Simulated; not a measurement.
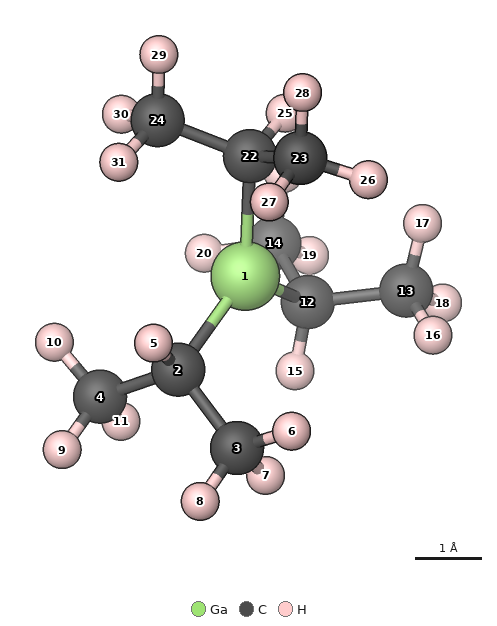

*The structure (ball-and-stick view, seen at a tilt; atoms are numbered from 1 in the order of the input). Sticks mark near contacts.*

Bond lengths as drawn: C–C 1.53 Å, C–Ga 2.00 Å and C–H 1.10 to 1.11 Å.

C$_{9}$H$_{21}$Ga: single-point calculation

System: C$_{9}$H$_{21}$Ga (Ga(iPr)3).
Method: RKS PBE0-D4/def2-SVP.

The geometry comes from this level: r2SCAN-D4/def2-SVP.

Input file
```yaml
crystal:
  periodic: [false, false, false]
  atoms:
    - {symbol: Ga, position_ang: [0.000065, 0.001653, -0.010388]}
    - {symbol: C, position_ang: [1.996981, -0.026376, -0.009674]}
    - {symbol: C, position_ang: [2.548531, 0.759291, 1.184588]}
    - {symbol: C, position_ang: [2.519062, 0.545266, -1.333075]}
    - {symbol: H, position_ang: [2.331526, -1.077827, 0.073917]}
    - {symbol: H, position_ang: [2.239309, 0.329334, 2.152673]}
    - {symbol: H, position_ang: [2.209789, 1.810746, 1.169540]}
    - {symbol: H, position_ang: [3.655501, 0.781808, 1.179196]}
    - {symbol: H, position_ang: [3.625834, 0.564464, -1.357158]}
    - {symbol: H, position_ang: [2.187958, -0.040710, -2.207761]}
    - {symbol: H, position_ang: [2.181615, 1.586106, -1.487346]}
    - {symbol: C, position_ang: [-0.976578, 1.743701, -0.008564]}
    - {symbol: C, position_ang: [-1.786293, 1.883745, 1.285682]}
    - {symbol: C, position_ang: [-1.884043, 1.848861, -1.238975]}
    - {symbol: H, position_ang: [-0.232814, 2.562030, -0.047748]}
    - {symbol: H, position_ang: [-1.149247, 1.876096, 2.186843]}
    - {symbol: H, position_ang: [-2.521185, 1.065876, 1.395301]}
    - {symbol: H, position_ang: [-2.360603, 2.830194, 1.303843]}
    - {symbol: H, position_ang: [-2.458038, 2.795637, -1.239676]}
    - {symbol: H, position_ang: [-1.318646, 1.813723, -2.186000]}
    - {symbol: H, position_ang: [-2.624264, 1.029284, -1.268243]}
    - {symbol: C, position_ang: [-1.020092, -1.715344, -0.008357]}
    - {symbol: C, position_ang: [-0.790518, -2.452906, 1.315989]}
    - {symbol: C, position_ang: [-0.606854, -2.584668, -1.200737]}
    - {symbol: H, position_ang: [-2.098170, -1.482500, -0.097318]}
    - {symbol: H, position_ang: [-1.139237, -1.874676, 2.188907]}
    - {symbol: H, position_ang: [0.279494, -2.677359, 1.476166]}
    - {symbol: H, position_ang: [-1.323980, -3.422915, 1.336649]}
    - {symbol: H, position_ang: [-1.137833, -3.556238, -1.198252]}
    - {symbol: H, position_ang: [-0.821019, -2.102554, -2.169993]}
    - {symbol: H, position_ang: [0.473750, -2.813742, -1.180049]}
basis:
  gaussian: {orbitals: def2-SVP, initial_orbitals: start.molden}
hamiltonian: {xc: pbe0, dispersion: d4}
scf: {omitted_lower_state_checks: [starts]}
output: {orbitals: {seedname: orbitals}}
```

Run on 4 threads of Arm Neoverse V2, 23 GiB of memory available, shared host.

Run as:
```bash
dft run in.yaml --threads 4 --pin off --events-out ev --progress --plain --max-ram 6963MiB
```

Output
```
Functional definition: PBE0
  name "PBE0"
  cite "Adamo & Barone, J. Chem. Phys. 110, 6158 (1999) doi:10.1063/1.478522"
  cite "Perdew, Burke & Ernzerhof, Phys. Rev. Lett. 77, 3865 (1996) doi:10.1103/PhysRevLett.77.3865"
  parent pbe
  parameter a = 0.25
  parameter kappa = 0.804
  parameter beta = 0.06672455060314922
  exchange = (1 - a)*pbe_x(kappa = kappa, mu = beta*pi^2/3) + a*exact_x
  correlation = pbe_c(beta = beta)
these checks for a lower state are left out or cut short: starts
3029 factors; their error is unknown
mean field evaluation 1: about -62021.3093 eV, gradient 8.3e0 eV
mean field evaluation 2: about -62021.4990 eV, gradient 1.4e-1 eV
mean field evaluation 4: about -62021.6296 eV, gradient 3.2e-4 eV
mean field -62021.62963595 eV, -2279.2528493508 hartree, gradient 1.8e-5 eV, S^2 0.000000; 0 other end points of the search recorded, 0 dependent functions left out
reference -62021.62967433 eV, -2279.2528507610 hartree; 53, 53 occupied and 210, 210 virtual orbitals, 3029 factors
Total energy: -62022.32715676 eV, -2279.2784827676 hartree
Checks for a lower state left out: starts
```

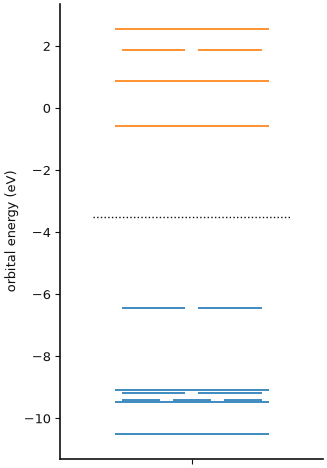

*Orbital energies near the frontier; the dotted line parts filled from empty levels, and levels within 0.02 eV of each other stand side by side.*

Highest filled −6.44 eV, lowest empty −0.58 eV, 5.86 eV apart.

Key numbers

| quantity | value |
| --- | --- |
| outcome | converged |
| total energy | −62022.3272 eV |
| mean-field energy | −62021.6297 eV |
| dispersion energy | −0.6975 eV |
| SCF solution under orbital rotations | stable |
| HOMO | −6.44 eV |
| LUMO | −0.58 eV |
| wall time | 9.5 s (CPU time 35 s) |
| peak memory | 1.6 GiB |
